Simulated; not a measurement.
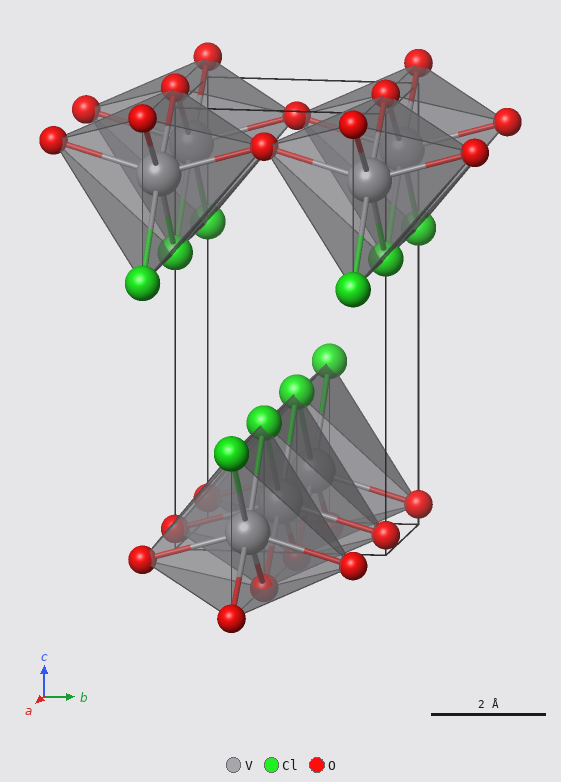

The starting structure (polyhedral view of the cell of the calculation, repeated 2 × 1 × 1, seen slightly off an axis; polyhedra are completed across the faces of the cell).

Geometry relaxation, with input and output: VClO (part 1 of 2)

The run: geometry relaxation of VClO (Pmmn, 6 atoms in the cell). Method and program: DFT PBE+U+D3(BJ), scalar-relativistic, plane waves, PAW, Ueff = 3.25 eV on V d, spin-polarised.

The structure derives from an entry of the Crystallography Open Database. It belongs to a series of runs on one base structure; here: the database's cell, atoms relaxed. Figures and captions count atoms from 1; the log counts them from 0 in places.

### What the program printed
```
Warning: output.stress: scf.convergence.dr2_threshold = 1e-7 eV (the SCF's general default) is looser than the 6e-10 eV advised for a printed stress (1e-10 eV for each atom of the cell: 6). What an SCF threshold leaves in a stress goes as its square root, and in the free energy as the threshold itself, and one threshold admits the most on a small cell: of the crystals measured, under no hybrid functional and no lock of the moments, on runs that ended without the residual-converged pass, on stresses that held no estimate of that error, the worst erred by over 100 MPa in a component at 1e-7 eV an atom and by under 5 at 1e-10. Every solve of this run answers to scf.convergence.dr2_threshold, and the tensor of one is reported: a single SCF on the reported geometry and on this run's grids (its basis.xc_grid and basis.ecutrho_ratio typed), with scf.convergence.dr2_threshold at 6e-10 eV or tighter, prints it and tightens no other solve. Else set scf.convergence.dr2_threshold to 6e-10 eV or tighter. The threshold is an SCF's pass mark: one that does not reach it within its budget of iterations ends unconverged, or closes short of it on a stop that the run arms, and scf.convergence.dr2_threshold's page says what that costs each kind of run
V: projections on atomic orbitals take those of the free atom [Ne] 3s2 3p6 3d3 4s2, of charge +0.00 (hamiltonian.pseudopotentials.projection_atoms); the dataset's partial waves leave at most 5.8e-7 of an orbital's norm unspanned inside its sphere
Cl: projections on atomic orbitals take those of the free atom [Ne] 3s2 3p5, of charge +0.00 (hamiltonian.pseudopotentials.projection_atoms); the dataset's partial waves leave at most 2.1e-7 of an orbital's norm unspanned inside its sphere
O: projections on atomic orbitals take those of the free atom [He] 2s2 2p4, of charge +0.00 (hamiltonian.pseudopotentials.projection_atoms); the dataset's partial waves leave at most 1.9e-8 of an orbital's norm unspanned inside its sphere
Engine: dft, aarch64-unknown-linux-gnu
Pseudopotentials: kind: paw
Pseudopotential: V, paw, valence charge 13, recommended cutoff 420 eV (normal), V.paw
Pseudopotential: Cl, paw, valence charge 7, recommended cutoff 420 eV (normal), Cl.paw
Pseudopotential: O, paw, valence charge 6, recommended cutoff 420 eV (normal), O.paw
Functional definition: PBE
  parameter kappa = 0.804
  parameter beta = 0.06672455060314922
  exchange = pbe_x(kappa = kappa, mu = beta*pi^2/3)
  correlation = pbe_c(beta = beta)
Crystal: 6 atoms, lattice volume = 98.669 Å³
Basis set: ecut = 420 eV, 1957 PW (Γ), exchange–correlation on 48×54×108 points (8 copies of the dense FFT grid, shifted against one another)
Bands: 34, of which v1, the nominal top of the filled ones, is band 26 counted from 1 (25 counted from 0)
Symmetry: 8 space group operations
Space group: Pmmn (ITA 59), of the structure as read, at distance tolerance 4.6e-5 Å
Magnetic group: BNS 59.405 (UNI 503), of the structure as read, at distance tolerance 4.6e-5 Å
k-points: 75 of 256
Non-local potential: V, projectors of the file, l = 0: 3, l = 1: 2, l = 2: 3, l = 3: 1
Non-local potential: Cl, projectors of the file, l = 0: 2, l = 1: 2, l = 2: 2
Non-local potential: O, projectors of the file, l = 0: 2, l = 1: 2, l = 2: 1
PAW form: soft (Blöchl's): semilocal exchange-correlation on the pseudo side does not see the compensation charge
PAW one-centre angular grid: V, 590 points (default); XC on 64 Gauss nodes
PAW one-centre angular grid: Cl, 110 points (default); XC on 64 Gauss nodes
PAW one-centre angular grid: O, 110 points (default); XC on 64 Gauss nodes
Initial density: superposition of atomic densities (chi_scale 0.1, normalization cell, long waves kept (reshape's long-wave potential 0.52 eV rms))
Starting moments: Σ|m| = 3.4 μB on 2 of 6 sites
Initial wavefunctions: pseudopotential atomic-orbital guess
Functional: x = pbe(κ = 0.804, μ = 0.2195149727645171), c = pbe(β = 0.06672455060314922)
SCF iter   1: F=—  HF=-9128.990678 eV  |F-HF|=—  |Δ(HF+E_count)|=         —  Δρ=1.72e-1 (↑1.72e-1 ↓6.20e-2)  dr2=1.47e2  dr2_m=3.20e0  M=4.021 μB ∫|m|=6.726 μB  β_m=1.00  ethr=3.10e-3  ⟨swp⟩=6.9  Hψ=21421  notcnv=0
preconditioner: auto → Resta (q_TF=auto, 2.452 Å⁻¹)  ε∞=8.9  [insulator: Δε(μ)=0.023 eV  Ē_g=7.969 eV  σ=0.020 eV  W_gap=0.52  n_scr=22 (ndim 8)  ℏωp=22.4 eV  f_vac=0.068  D(μ)=0.70/eV (n_scr^D=2)  ε∞_Penn≈8.9]
spin=Collinear: Resta preconditioning applied to the charge; magnetization (m = ρ↑ − ρ↓) channel mixes plain (no charge-response kernel on spin).
SCF iter   2: F=—  HF=-9120.901769 eV  |F-HF|=—  |Δ(HF+E_count)|=    8.09e0  Δρ=5.73e-2 (↑5.73e-2 ↓2.21e-2)  dr2=4.27e0  dr2_m=6.85e-1  M=4.000 μB ∫|m|=4.651 μB  β_m=0.30  ethr=3.10e-3  ⟨swp⟩=3.7  Hψ=12541  notcnv=0  defer=383
preconditioner: auto → Kerker (q_TF=auto, 2.452 Å⁻¹)  [metal: Δε(μ)=0.010 eV  Ē_g=10.391 eV  σ=0.020 eV  W_gap=0.26  n_scr=22 (ndim 8)  ℏωp=22.4 eV  f_vac=0.035  D(μ)=7.03/eV (n_scr^D=74)]
spin=Collinear: Kerker preconditioning applied to the charge; magnetization (m = ρ↑ − ρ↓) channel mixes plain (no charge-response kernel on spin).
SCF iter   3: F=—  HF=-9120.937864 eV  |F-HF|=—  |Δ(HF+E_count)|=   3.61e-2  Δρ=3.45e-2 (↑3.45e-2 ↓1.45e-2)  dr2=1.97e0  dr2_m=2.83e-1  M=4.000 μB ∫|m|=4.769 μB  β_m=1.00  ethr=3.10e-3  ⟨swp⟩=3.2  Hψ=10490  notcnv=0  defer=344
SCF iter   4: F=—  HF=-9121.205428 eV  |F-HF|=—  |Δ(HF+E_count)|=   2.68e-1  Δρ=1.44e-2 (↑1.44e-2 ↓7.90e-3)  dr2=1.11e0  dr2_m=1.74e-2  M=4.000 μB ∫|m|=4.830 μB  β_m=1.00  ethr=3.10e-3  ⟨swp⟩=2.4  Hψ=10535  notcnv=0  defer=323
SCF iter   5: F=—  HF=-9121.277028 eV  |F-HF|=—  |Δ(HF+E_count)|=   7.16e-2  Δρ=1.05e-2 (↑1.05e-2 ↓4.29e-3)  dr2=2.00e-1  dr2_m=2.54e-2  M=4.000 μB ∫|m|=4.586 μB  β_m=0.30  ethr=2.13e-3  ⟨swp⟩=2.2  Hψ=7204  notcnv=0  defer=321
SCF iter   6: F=—  HF=-9121.558651 eV  |F-HF|=—  |Δ(HF+E_count)|=   2.82e-1  Δρ=9.58e-3 (↑9.58e-3 ↓5.41e-3)  dr2=9.73e-2  dr2_m=2.72e-2  M=4.000 μB ∫|m|=4.492 μB  β_m=0.30  ethr=3.85e-4  ⟨swp⟩=2.3  Hψ=7458  notcnv=0  defer=326
SCF iter   7: F=—  HF=-9121.781155 eV  |F-HF|=—  |Δ(HF+E_count)|=   2.23e-1  Δρ=8.36e-3 (↑3.59e-3 ↓8.36e-3)  dr2=5.74e-2  dr2_m=1.62e-2  M=4.000 μB ∫|m|=4.419 μB  β_m=0.30  ethr=1.87e-4  ⟨swp⟩=2.9  Hψ=10286  notcnv=0  defer=341
SCF iter   8: F=—  HF=-9121.887601 eV  |F-HF|=—  |Δ(HF+E_count)|=   1.06e-1  Δρ=4.53e-3 (↑4.29e-3 ↓4.53e-3)  dr2=1.02e-2  dr2_m=1.42e-2  M=4.000 μB ∫|m|=4.351 μB  β_m=0.30  ethr=1.10e-4  ⟨swp⟩=2.2  Hψ=8121  notcnv=0  defer=333
SCF iter   9: F=—  HF=-9121.960781 eV  |F-HF|=—  |Δ(HF+E_count)|=   7.32e-2  Δρ=4.36e-3 (↑2.20e-3 ↓4.36e-3)  dr2=1.16e-2  dr2_m=8.08e-3  M=4.000 μB ∫|m|=4.325 μB  β_m=0.30  ethr=1.97e-5  ⟨swp⟩=2.7  Hψ=10117  notcnv=0  defer=333
SCF iter  10: F=—  HF=-9121.998122 eV  |F-HF|=—  |Δ(HF+E_count)|=   3.73e-2  Δρ=3.48e-3 (↑3.48e-3 ↓2.26e-3)  dr2=3.11e-3  dr2_m=7.11e-3  M=4.000 μB ∫|m|=4.283 μB  β_m=0.30  ethr=1.97e-5  ⟨swp⟩=2.6  Hψ=9463  notcnv=0  defer=333
SCF iter  11: F=—  HF=-9122.020662 eV  |F-HF|=—  |Δ(HF+E_count)|=   2.25e-2  Δρ=2.63e-3 (↑2.63e-3 ↓2.03e-3)  dr2=5.96e-4  dr2_m=4.85e-3  M=4.000 μB ∫|m|=4.258 μB  β_m=0.30  ethr=5.98e-6  ⟨swp⟩=2.2  Hψ=8078  notcnv=0  defer=333
SCF iter  12: F=—  HF=-9122.033449 eV  |F-HF|=—  |Δ(HF+E_count)|=   1.28e-2  Δρ=2.27e-3 (↑2.27e-3 ↓1.61e-3)  dr2=4.88e-4  dr2_m=3.39e-3  M=4.000 μB ∫|m|=4.239 μB  β_m=0.30  ethr=1.15e-6  ⟨swp⟩=2.0  Hψ=9103  notcnv=0  defer=333
Mixer restart at iter 12: flushing history
spin-set hold released at iteration 12 (site moments contracting): the magnetisation degrees of freedom join the quasi-Newton model from the next iteration; the mixer history was flushed
SCF iter  13: F=—  HF=-9122.040782 eV  |F-HF|=—  |Δ(HF+E_count)|=   7.33e-3  Δρ=1.92e-3 (↑1.92e-3 ↓1.34e-3)  dr2=4.27e-4  dr2_m=2.37e-3  M=4.000 μB ∫|m|=4.223 μB  β_m=0.63  ethr=9.38e-7  ⟨swp⟩=2.2  Hψ=7465  notcnv=0  defer=333
SCF iter  14: F=—  HF=-9122.051475 eV  |F-HF|=—  |Δ(HF+E_count)|=   1.07e-2  Δρ=5.21e-4 (↑5.21e-4 ↓4.50e-4)  dr2=1.11e-4  dr2_m=1.59e-4  M=4.000 μB ∫|m|=4.169 μB  β_m=0.82  ethr=8.20e-7  ⟨swp⟩=3.0  Hψ=11303  notcnv=0  defer=333
Mixer restart at iter 14: flushing history
SCF iter  15: F=—  HF=-9119.697317 eV  |F-HF|=—  |Δ(HF+E_count)|=         —  Δρ=9.02e-4 (↑9.02e-4 ↓1.01e-4)  dr2=4.91e-4  dr2_m=2.01e-4  M=4.000 μB ∫|m|=4.168 μB  β_m=1.00  ethr=2.14e-7  ⟨swp⟩=3.3  Hψ=13174  notcnv=0  defer=333
Mixer restart at iter 15: flushing history
SCF iter  16: F=—  HF=-9122.051769 eV  |F-HF|=—  |Δ(HF+E_count)|=    2.35e0  Δρ=7.77e-4 (↑7.77e-4 ↓3.10e-4)  dr2=7.54e-4  dr2_m=7.32e-5  M=4.000 μB ∫|m|=4.160 μB  β_m=0.82  ethr=9.62e-5  ⟨swp⟩=2.1  Hψ=7213  notcnv=0  defer=333
SCF iter  17: F=—  HF=-9122.051857 eV  |F-HF|=—  |Δ(HF+E_count)|=   8.82e-5  Δρ=4.54e-4 (↑4.24e-4 ↓4.54e-4)  dr2=5.42e-4  dr2_m=1.52e-5  M=4.000 μB ∫|m|=4.159 μB  β_m=0.72  ethr=1.45e-6  ⟨swp⟩=2.0  Hψ=8582  notcnv=0  defer=333
SCF iter  18: F=—  HF=-9122.051771 eV  |F-HF|=—  |Δ(HF+E_count)|=   8.69e-5  Δρ=2.05e-4 (↑2.05e-4 ↓4.59e-5)  dr2=3.75e-5  dr2_m=8.41e-6  M=4.000 μB ∫|m|=4.158 μB  β_m=0.78  ethr=1.04e-6  ⟨swp⟩=2.1  Hψ=7928  notcnv=0  defer=332
SCF iter  19: F=—  HF=-9122.051788 eV  |F-HF|=—  |Δ(HF+E_count)|=         —  Δρ=8.04e-5 (↑8.04e-5 ↓1.59e-5)  dr2=3.29e-6  dr2_m=1.67e-6  M=4.000 μB ∫|m|=4.158 μB  β_m=1.00  ethr=7.22e-8  ⟨swp⟩=2.0  Hψ=7639  notcnv=0  defer=332
Mixer restart at iter 19: flushing history
SCF iter  20: F=—  HF=-9120.037425 eV  |F-HF|=—  |Δ(HF+E_count)|=         —  Δρ=2.34e-2 (↑2.34e-2 ↓2.24e-5)  dr2=3.85e-1  dr2_m=1.24e-1  M=4.000 μB ∫|m|=4.660 μB  ethr=9.62e-5  ⟨swp⟩=2.0  Hψ=6863  notcnv=0  defer=332
Mixer restart at iter 20: flushing history
SCF iter  21: F=—  HF=-9122.051784 eV  |F-HF|=—  |Δ(HF+E_count)|=         —  Δρ=6.52e-5 (↑6.52e-5 ↓1.56e-5)  dr2=2.93e-6  dr2_m=1.03e-6  M=4.000 μB ∫|m|=4.158 μB  β_m=0.78  ethr=6.32e-9  ⟨swp⟩=5.2  Hψ=11895  notcnv=0  defer=287
SCF iter  22: F=—  HF=-9122.051785 eV  |F-HF|=—  |Δ(HF+E_count)|=   1.64e-6  Δρ=3.02e-5 (↑3.02e-5 ↓1.56e-5)  dr2=5.96e-7  dr2_m=3.01e-7  M=4.000 μB ∫|m|=4.157 μB  β_m=0.89  ethr=5.63e-9  ⟨swp⟩=2.0  Hψ=9839  notcnv=0  defer=286
iter 23 did not close the SCF: its close was put off until two iterations running show no level that it waits for move by more than its bar (scf_convergence_deferred on its scf_iter line)
SCF iter  23: F=-9122.051786 eV  HF=-9122.051786 eV  |F-HF|=9.63e-8  |Δ(HF+E_count)|=   8.51e-7  Δρ=1.74e-5 (↑1.74e-5 ↓5.88e-6)  dr2=3.29e-7  dr2_m=5.81e-8  M=4.000 μB ∫|m|=4.157 μB  β_m=0.94  ethr=1.15e-9  ⟨swp⟩=6.7  Hψ=19143  notcnv=0
iter 24 did not close the SCF: its close was put off until two iterations running show no level that it waits for move by more than its bar (scf_convergence_deferred on its scf_iter line)
SCF iter  24: F=-9122.051786 eV  HF=-9122.051787 eV  |F-HF|=3.76e-8  |Δ(HF+E_count)|=   1.74e-7  Δρ=4.56e-6 (↑4.56e-6 ↓2.70e-6)  dr2=4.88e-8  dr2_m=1.56e-9  M=4.000 μB ∫|m|=4.157 μB  β_m=0.85  ethr=6.33e-10  ⟨swp⟩=2.0  Hψ=14894  notcnv=0
SCF iter  25: F=-9122.051787 eV  HF=-9122.051787 eV  |F-HF|=5.97e-9  |Δ(HF+E_count)|=   4.15e-9  Δρ=1.77e-6 (↑1.34e-6 ↓1.77e-6)  dr2=1.06e-8  dr2_m=4.96e-10  M=4.000 μB ∫|m|=4.157 μB  ethr=9.38e-11  ⟨swp⟩=1.6  Hψ=14688  notcnv=0
SCF 1 converged in 25 iterations: F = -9122.051787 eV  dr2 = 1.06e-8
  greatest PAW one-centre occupation: 1.000 electrons in one spin orbital (limit 2), on the V atom at site 1 (counted from 0), in its partial waves of l = 0
relax step   1: F+E_penalty+E_count = -9122.05178651 eV  Δ(F+E_penalty+E_count) = +0.000e0 eV  max|allowed force component| = 3.929e-1 eV/Å  Δτ_max = 0.0000 Å  (25 SCF iters, dr2 threshold 2.50e-6 eV, accepted)
Initial density: handed on by an earlier stage of this run
Starting moments: Σ|m| = 3.4 μB on 2 of 6 sites; this step starts from the density that it was given
Initial wavefunctions: those handed on with the density
iter 1 solved again at ethr=2.88e-5 eV; its pass at ethr=3.10e-3 eV (dr2=1.50e-2 eV) is discarded
SCF iter   1: F=—  HF=-9122.070817 eV  |F-HF|=—  |Δ(HF+E_count)|=         —  Δρ=5.68e-3 (↑5.68e-3 ↓2.12e-3)  dr2=1.50e-2  dr2_m=7.82e-3  M=4.000 μB ∫|m|=4.167 μB  β_m=0.30  ethr=2.88e-5  ⟨swp⟩=2.0  Hψ=17599  notcnv=0  defer=341
preconditioner: auto → Resta (q_TF=auto, 2.452 Å⁻¹)  ε∞=6.3  [insulator: Δε(μ)=1.666 eV  Ē_g=9.786 eV  σ=0.020 eV  W_gap=1.00  n_scr=22 (ndim 8)  ℏωp=22.4 eV  f_vac=0.103  D(μ)=0.00/eV (n_scr^D=0)  ε∞_Penn≈6.3]
spin=Collinear: Resta preconditioning applied to the charge; magnetization (m = ρ↑ − ρ↓) channel mixes plain (no charge-response kernel on spin).
SCF iter   2: F=—  HF=-9122.074504 eV  |F-HF|=—  |Δ(HF+E_count)|=   3.69e-3  Δρ=3.97e-3 (↑3.97e-3 ↓1.42e-3)  dr2=6.07e-3  dr2_m=3.98e-3  M=4.000 μB ∫|m|=4.168 μB  β_m=0.59  ethr=2.88e-5  ⟨swp⟩=2.0  Hψ=5618  notcnv=0  defer=341
SCF iter   3: F=—  HF=-9122.079493 eV  |F-HF|=—  |Δ(HF+E_count)|=   4.99e-3  Δρ=8.04e-4 (↑8.04e-4 ↓4.35e-4)  dr2=9.35e-4  dr2_m=9.55e-5  M=4.000 μB ∫|m|=4.173 μB  β_m=0.55  ethr=1.17e-5  ⟨swp⟩=2.4  Hψ=9209  notcnv=0  defer=341
SCF iter   4: F=—  HF=-9122.079474 eV  |F-HF|=—  |Δ(HF+E_count)|=   1.84e-5  Δρ=1.71e-4 (↑1.71e-4 ↓1.35e-4)  dr2=5.11e-5  dr2_m=5.32e-6  M=4.000 μB ∫|m|=4.173 μB  β_m=0.60  ethr=1.80e-6  ⟨swp⟩=2.0  Hψ=8229  notcnv=0  defer=341
SCF iter   5: F=-9122.079494 eV  HF=-9122.079491 eV  |F-HF|=3.17e-6  |Δ(HF+E_count)|=   1.62e-5  Δρ=6.14e-5 (↑6.14e-5 ↓4.83e-5)  dr2=9.60e-6  dr2_m=5.26e-7  M=4.000 μB ∫|m|=4.174 μB  ethr=1.86e-8  ⟨swp⟩=9.1  Hψ=21626  notcnv=0
SCF 2 converged in 5 iterations: F = -9122.079494 eV  dr2 = 9.60e-6
relax step   2: F+E_penalty+E_count = -9122.07949383 eV  Δ(F+E_penalty+E_count) = -2.771e-2 eV  max|allowed force component| = 7.729e-2 eV/Å  Δτ_max = 0.0560 Å  (5 SCF iters, dr2 threshold 9.65e-6 eV, accepted)
```

Cost: the PBE+U+D3(BJ) relaxation behind this (6 atoms in its input) took 69 s of wall time on 2 threads of Arm Neoverse V2, with a peak memory of 0.88 GiB. Launch command: `dft run input.yaml --threads 2 --pin off --max-ram 5120MiB --backend cpu --events-out ev --progress --plain --runs-dir out`. The host was shared with other jobs. The program was a development build.
